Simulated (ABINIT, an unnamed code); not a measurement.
# SnAs (Fm-3m): from the cell to the phonon bands, part 3 of 4

How does SnAs (Fm-3m) vibrate, and is this structure a minimum?

ABINIT 10.8.3; DFT PBE, scalar-relativistic, plane waves, PseudoDojo norm-conserving pseudopotentials.

So far. Step 4 (Self-consistent run for the response): The cell stands at -0.77 GPa: the relaxation ran with a smoothed and higher cutoff, and the difference is a stress of the finite basis. Step 5 (Linear response at Γ): The acoustic modes at Γ come out as far as 5.0 cm⁻¹ from zero, where they should vanish, a small numerical error. The relaxed cell has a = 5.812 Å (conventional setting).

The database entry behind the starting cell differs from later determinations by our own check (an axis about 0.7 % short against later determinations), so it need not match the best structure at ambient conditions.

### Step 7. Dispersion

anaddb transforms the dynamical matrices to force constants and back along the path; points of the mesh come back as solved, but for the sum rule and, in polar crystals, the LO-TO term at Γ; the rest is interpolation.

Contents of anaddb.abi:

```
ddb_filepath "all_DDB"
output_file "anaddb.abo"
outdata_prefix "anaddb"
ifcflag 1
ngqpt 2 2 2
nqshft 1
q1shft 0.0 0.0 0.0
asr 1
chneut 0
dipdip 0
dipquad 0
quadquad 0
enunit 0
eivec 0
nph1l 62
qph1l 
    0.0 0.0 0.0 1.0
    0.05 0.0 0.05 1.0
    0.1 0.0 0.1 1.0
    0.15 0.0 0.15 1.0
    0.2 0.0 0.2 1.0
    0.25 0.0 0.25 1.0
    0.3 0.0 0.3 1.0
    0.35 0.0 0.35 1.0
    0.4 0.0 0.4 1.0
    0.45 0.0 0.45 1.0
    0.5 0.0 0.5 1.0
    0.5125 0.025 0.5125 1.0
    0.525 0.05 0.525 1.0
    0.5375 0.075 0.5375 1.0
    0.55 0.1 0.55 1.0
    0.5625 0.125 0.5625 1.0
    0.575 0.15 0.575 1.0
    0.5875 0.175 0.5875 1.0
    0.6 0.2 0.6 1.0
    0.6125 0.225 0.6125 1.0
    0.625 0.25 0.625 1.0
    0.375 0.375 0.75 1.0
    0.3375 0.3375 0.675 1.0
    0.3 0.3 0.6 1.0
    0.2625 0.2625 0.525 1.0
    0.225 0.225 0.45 1.0
    0.1875 0.1875 0.375 1.0
    0.15 0.15 0.3 1.0
    0.1125 0.1125 0.225 1.0
    0.075 0.075 0.15 1.0
    0.0375 0.0375 0.075 1.0
    0.0 0.0 0.0 1.0
    0.05 0.05 0.05 1.0
    0.1 0.1 0.1 1.0
    0.15 0.15 0.15 1.0
    0.2 0.2 0.2 1.0
    0.25 0.25 0.25 1.0
    0.3 0.3 0.3 1.0
    0.35 0.35 0.35 1.0
    0.4 0.4 0.4 1.0
    0.45 0.45 0.45 1.0
    0.5 0.5 0.5 1.0
    0.5 0.475 0.525 1.0
    0.5 0.45 0.55 1.0
    0.5 0.425 0.575 1.0
    0.5 0.4 0.6 1.0
    0.5 0.375 0.625 1.0
    0.5 0.35 0.65 1.0
    0.5 0.325 0.675 1.0
    0.5 0.3 0.7 1.0
    0.5 0.275 0.725 1.0
    0.5 0.25 0.75 1.0
    0.5 0.225 0.725 1.0
    0.5 0.2 0.7 1.0
    0.5 0.175 0.675 1.0
    0.5 0.15 0.65 1.0
    0.5 0.125 0.625 1.0
    0.5 0.1 0.6 1.0
    0.5 0.075 0.575 1.0
    0.5 0.05 0.55 1.0
    0.5 0.025 0.525 1.0
    0.5 0.0 0.5 1.0
```

Contents of mrgddb.in:

```
all_DDB
merged
3
dfpt_gammao_DDB
dfpt_qo_DS1_DDB
dfpt_qo_DS2_DDB
```

Run with:

```bash
$ mrgddb < mrgddb.in > mrgddb.log
$ OMP_NUM_THREADS=1 anaddb anaddb.abi > anaddb.log
```

anaddb.abo, the main output file:

```text
[banners, grids, parts of the stress and lines that vanish by symmetry left out]
-outvars_anaddb: echo values of input variables ----------------------

 Flags :
[...]
Phonon wavevector (reduced coordinates) :  0.00000  0.00000  0.00000
 Phonon energies in Hartree :
[...]
Phonon frequencies in cm-1    :
-  0.000000E+00  0.000000E+00  0.000000E+00  7.455808E+01  7.455808E+01
-  7.455808E+01
[...]
Phonon wavevector (reduced coordinates) :  0.05000  0.00000  0.05000
 Phonon energies in Hartree :
[...]
Phonon frequencies in cm-1    :
-  1.759976E+01  1.759976E+01  2.555159E+01  7.630972E+01  7.675402E+01
-  7.675402E+01
[...]
Phonon wavevector (reduced coordinates) :  0.10000  0.00000  0.10000
 Phonon energies in Hartree :
[...]
Phonon frequencies in cm-1    :
-  3.366273E+01  3.366273E+01  4.933270E+01  8.098326E+01  8.237265E+01
-  8.237265E+01
[...]
Phonon wavevector (reduced coordinates) :  0.15000  0.00000  0.15000
 Phonon energies in Hartree :
[...]
Phonon frequencies in cm-1    :
-  4.681973E+01  4.681973E+01  6.879216E+01  8.801471E+01  8.927309E+01
-  8.927309E+01
[...]
Phonon wavevector (reduced coordinates) :  0.20000  0.00000  0.20000
 Phonon energies in Hartree :
[...]
Phonon frequencies in cm-1    :
-  5.600862E+01  5.600862E+01  7.952367E+01  9.540865E+01  9.540865E+01
-  9.899484E+01
  Phonon wavevector (reduced coordinates) :  0.25000  0.00000  0.25000
 Phonon energies in Hartree :
[...]
Phonon frequencies in cm-1    :
-  6.058582E+01  6.058582E+01  8.193291E+01  9.948304E+01  9.948304E+01
-  1.116951E+02
  Phonon wavevector (reduced coordinates) :  0.30000  0.00000  0.30000
 Phonon energies in Hartree :
[...]
Phonon frequencies in cm-1    :
-  6.044042E+01  6.044042E+01  7.940984E+01  1.010755E+02  1.010755E+02
-  1.221546E+02
  Phonon wavevector (reduced coordinates) :  0.35000  0.00000  0.35000
 Phonon energies in Hartree :
[...]
Phonon frequencies in cm-1    :
-  5.614856E+01  5.614856E+01  7.351681E+01  1.005418E+02  1.005418E+02
-  1.295453E+02
  Phonon wavevector (reduced coordinates) :  0.40000  0.00000  0.40000
 Phonon energies in Hartree :
[...]
Phonon frequencies in cm-1    :
-  4.920592E+01  4.920592E+01  6.596985E+01  9.880971E+01  9.880971E+01
-  1.341699E+02
  Phonon wavevector (reduced coordinates) :  0.45000  0.00000  0.45000
 Phonon energies in Hartree :
[...]
Phonon frequencies in cm-1    :
-  4.234578E+01  4.234578E+01  5.934490E+01  9.707175E+01  9.707175E+01
-  1.366079E+02
  Phonon wavevector (reduced coordinates) :  0.50000  0.00000  0.50000
 Phonon energies in Hartree :
[...]
Phonon frequencies in cm-1    :
-  3.934196E+01  3.934196E+01  5.663899E+01  9.635542E+01  9.635542E+01
-  1.373563E+02
  Phonon wavevector (reduced coordinates) :  0.51250  0.02500  0.51250
 Phonon energies in Hartree :
[...]
Phonon frequencies in cm-1    :
-  3.971136E+01  4.015293E+01  5.691443E+01  9.649766E+01  9.659254E+01
-  1.373571E+02
  Phonon wavevector (reduced coordinates) :  0.52500  0.05000  0.52500
 Phonon energies in Hartree :
[...]
Phonon frequencies in cm-1    :
-  4.079043E+01  4.247514E+01  5.772530E+01  9.691898E+01  9.729356E+01
-  1.373582E+02
  Phonon wavevector (reduced coordinates) :  0.53750  0.07500  0.53750
 Phonon energies in Hartree :
[...]
Phonon frequencies in cm-1    :
-  4.249941E+01  4.603139E+01  5.902754E+01  9.760347E+01  9.842835E+01
-  1.373554E+02
[...]
Phonon wavevector (reduced coordinates) :  0.50000  0.47500  0.52500
 Phonon energies in Hartree :
[...]
Phonon frequencies in cm-1    :
-  9.740968E+01  9.757565E+01  1.199143E+02  1.199879E+02  1.311742E+02
-  1.403755E+02
  Phonon wavevector (reduced coordinates) :  0.50000  0.45000  0.55000
 Phonon energies in Hartree :
[...]
Phonon frequencies in cm-1    :
-  9.506435E+01  9.571617E+01  1.190534E+02  1.193168E+02  1.307025E+02
-  1.385545E+02
  Phonon wavevector (reduced coordinates) :  0.50000  0.42500  0.57500
 Phonon energies in Hartree :
[...]
Phonon frequencies in cm-1    :
-  9.146861E+01  9.288437E+01  1.173719E+02  1.177435E+02  1.301620E+02
-  1.360025E+02
  Phonon wavevector (reduced coordinates) :  0.50000  0.40000  0.60000
 Phonon energies in Hartree :
[...]
Phonon frequencies in cm-1    :
-  8.701714E+01  8.938322E+01  1.146946E+02  1.148070E+02  1.297083E+02
-  1.334236E+02
  Phonon wavevector (reduced coordinates) :  0.50000  0.37500  0.62500
 Phonon energies in Hartree :
[...]
Phonon frequencies in cm-1    :
-  8.220824E+01  8.553913E+01  1.098229E+02  1.115553E+02  1.293618E+02
-  1.314264E+02
  Phonon wavevector (reduced coordinates) :  0.50000  0.35000  0.65000
 Phonon energies in Hartree :
[...]
Phonon frequencies in cm-1    :
-  7.765456E+01  8.169161E+01  1.034093E+02  1.079894E+02  1.290834E+02
-  1.301228E+02
[...]
Phonon wavevector (reduced coordinates) :  0.50000  0.02500  0.52500
 Phonon energies in Hartree :
[...]
Phonon frequencies in cm-1    :
-  4.037007E+01  4.064798E+01  5.718472E+01  9.649539E+01  9.696949E+01
-  1.373568E+02
  Phonon wavevector (reduced coordinates) :  0.50000  0.00000  0.50000
 Phonon energies in Hartree :
[...]
Phonon frequencies in cm-1    :
-  3.934196E+01  3.934196E+01  5.663899E+01  9.635542E+01  9.635542E+01
-  1.373563E+02
-
```

Read from the output:

```
lowest frequency on the path : 0 cm⁻¹
```

Anaddb. The phonon branches at the labelled points (cm⁻¹):

```csv
point,branch 1,branch 2,branch 3,branch 4,branch 5,branch 6
Γ,0,0,0,75,75,75
X,39,39,57,96,96,137
U,63,75,83,107,113,136
jump to K,63,75,83,107,113,136
Γ,0,0,0,75,75,75
L,98,98,120,120,131,141
W,73,73,80,99,128,128
X,39,39,57,96,96,137
```

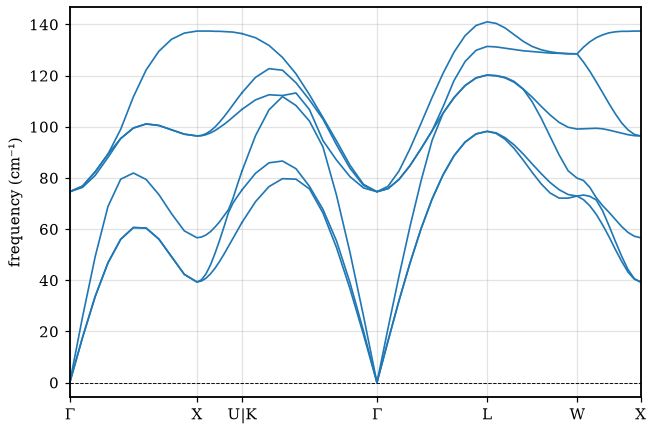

Phonon branches along the path.

All branches are real along the path.

### Step 8. Density of states

Sums over the zone need many more wavevectors than were solved, so the interpolation is sampled on a dense mesh.

Contents of anaddb.abi:

```
ddb_filepath "all_DDB"
output_file "anaddb.abo"
outdata_prefix "anaddb"
ifcflag 1
ngqpt 2 2 2
nqshft 1
q1shft 0.0 0.0 0.0
asr 1
chneut 0
dipdip 0
dipquad 0
quadquad 0
prtdos 2
ng2qpt 13 13 13
dosdeltae 4.5563e-06
ntemper 11
temperinc 100.0
tempermin 0.0
```

Run with:

```bash
$ OMP_NUM_THREADS=1 anaddb anaddb.abi > anaddb.log
```

anaddb.abo, the main output file:

```text
-outvars_anaddb: echo values of input variables ----------------------

 Flags :
     ifcflag         1
 Miscellaneous information :
         asr         1
      chneut         0
 Interatomic Force Constants Inputs :
      dipdip         0
     dipquad         0
    quadquad         0
      ifcana         0
      ifcout         0
 Description of grid 1 :
        brav         1
       ngqpt         2         2         2
      nqshft         1
      q1shft
                     0.00000000E+00  0.00000000E+00  0.00000000E+00
 Phonon DOS information :
   dosdeltae  4.55630000E-06
    dossmear  4.55633525E-06
 Description of grid 2 (Fourier interp. or BZ sampling):
      ng2qpt        13        13        13
      ngrids         4
      q2shft         0.00000000E+00  0.00000000E+00  0.00000000E+00

================================================================================

 read the DDB information and perform some checks

  ==== Info on the Cryst% object ====
 Real(R)+Recip(G) space primitive vectors, cartesian coordinates (Bohr,Bohr^-1):
 R(1)=  0.0000000  5.4918850  5.4918850  G(1)= -0.0910434  0.0910434  0.0910434
 R(2)=  5.4918850  0.0000000  5.4918850  G(2)=  0.0910434 -0.0910434  0.0910434
 R(3)=  5.4918850  5.4918850  0.0000000  G(3)=  0.0910434  0.0910434 -0.0910434
 Unit cell volume ucvol=  3.3127929E+02 bohr^3
 Angles (23,13,12)=  6.00000000E+01  6.00000000E+01  6.00000000E+01 degrees
 Time-reversal symmetry is present
 Reduced atomic positions [iatom, xred, symbol]:
    1)    0.0000000  0.0000000  0.0000000  Sn
    2)    0.5000000  0.5000000  0.5000000  As

 DDB file with 3 blocks has been read.

================================================================================

 Calculation of the interatomic forces

       Homogeneous q point set in the B.Z.
 Grid q points  :        8
  1)   0.00000000E+00  0.00000000E+00  0.00000000E+00
  2)   5.00000000E-01  0.00000000E+00  0.00000000E+00
  3)   0.00000000E+00  5.00000000E-01  0.00000000E+00
  4)   5.00000000E-01  5.00000000E-01  0.00000000E+00
  5)   0.00000000E+00  0.00000000E+00  5.00000000E-01
  6)   5.00000000E-01  0.00000000E+00  5.00000000E-01
  7)   0.00000000E+00  5.00000000E-01  5.00000000E-01
  8)   5.00000000E-01  5.00000000E-01  5.00000000E-01

 The interatomic forces have been obtained

================================================================================

 Calculation of phonon density of states

 Average speed of sound partial sums:     0.1495077147E-02 (at units)
-                                   =           3.2708 [km/s]

 Debye frequency from partial sums:     0.8422011498E-03 (Ha)
-                                 =     0.5541417363E+01 (THz)
-Debye temperature from partial sums:     0.2659460890E+03 (K)

 Average speed of sound:     0.1849485892E-02 (at units)
-                      =           4.0461 [km/s]

 Debye frequency from DOS:     0.1041845331E-02 (Ha)
-                        =     0.6855012969E+01 (THz)
-Debye temperature from DOS:     0.3289887351E+03 (K)

-
```

This step gave:

| Property | Result |
| --- | --- |
| share of modes beyond 3i cm⁻¹ on the dense interpolated mesh | 0 |
| zero-point energy per atom | 18.26 meV |
| heat capacity at 300 K | 24.46 J/(mol atoms K) |
| vibrational entropy at 300 K | 44.73 J/(mol atoms K) |

The phonon density of states has structure finer than the step of the table below, so its rows give means over 10 cm⁻¹, whole bins alone (the curve runs from -30 to 171 cm⁻¹). Peaks (cm⁻¹: height): 79.0: 0.0909, 111.0: 0.117, 126.0: 0.0812, 133.0: 0.0968.

Tetrahedra. Phonon density of states against wavenumber; means over each step:

```csv
wavenumber (cm⁻¹),phonon density of states (1/cm⁻¹/cell)
0,1.5e-6
10,5.3e-5
20,2.3e-4
30,0.00114
40,0.00286
50,0.0111
60,0.0304
70,0.0663
80,0.0864
90,0.0636
100,0.0767
110,0.106
120,0.0656
130,0.0781
140,0.0135
150,0
```

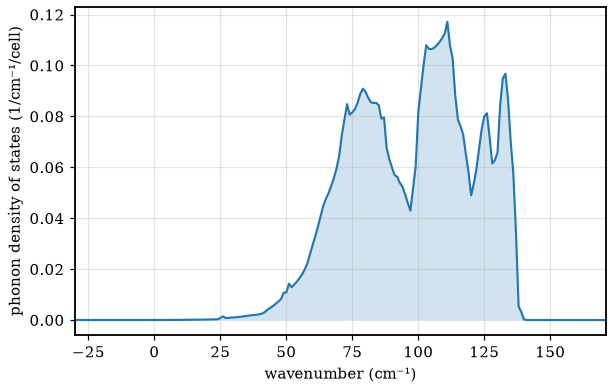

Phonon density of states against wavenumber.

Harmonic thermodynamic functions per atom, summed over the density of states scaled to three modes an atom; melting is ignored. Thermodynamic functions:

```csv
T (K),F_vib (meV/atom),S (J/mol-atom/K),C_V (J/mol-atom/K)
0,18.26,0,0
50,17.24,6.852,13.47
100,10.37,19.15,21.06
200,-18.42,34.91,23.88
300,-60.02,44.73,24.46
400,-110.2,51.8,24.67
500,-166.9,57.32,24.77
600,-228.7,61.84,24.82
700,-294.8,65.67,24.85
800,-364.6,68.99,24.88
900,-437.7,71.92,24.89
1000,-513.6,74.54,24.9
```

At 300 K the heat capacity has reached 98 % of the Dulong-Petit value.

(Continued in part 4 of 4.)

[Host names and launcher messages were left out of these logs when they were recorded.]

[Logs are printed without paths, hosts, clocks, repeated set-up lines and the standing remarks that a program may print on its own settings, such as how far it seeks lower states.]

[Hosts, paths, dates, database ids (printed as entryN), source tags and the programs' standing remarks are cut or masked in the printed files.]
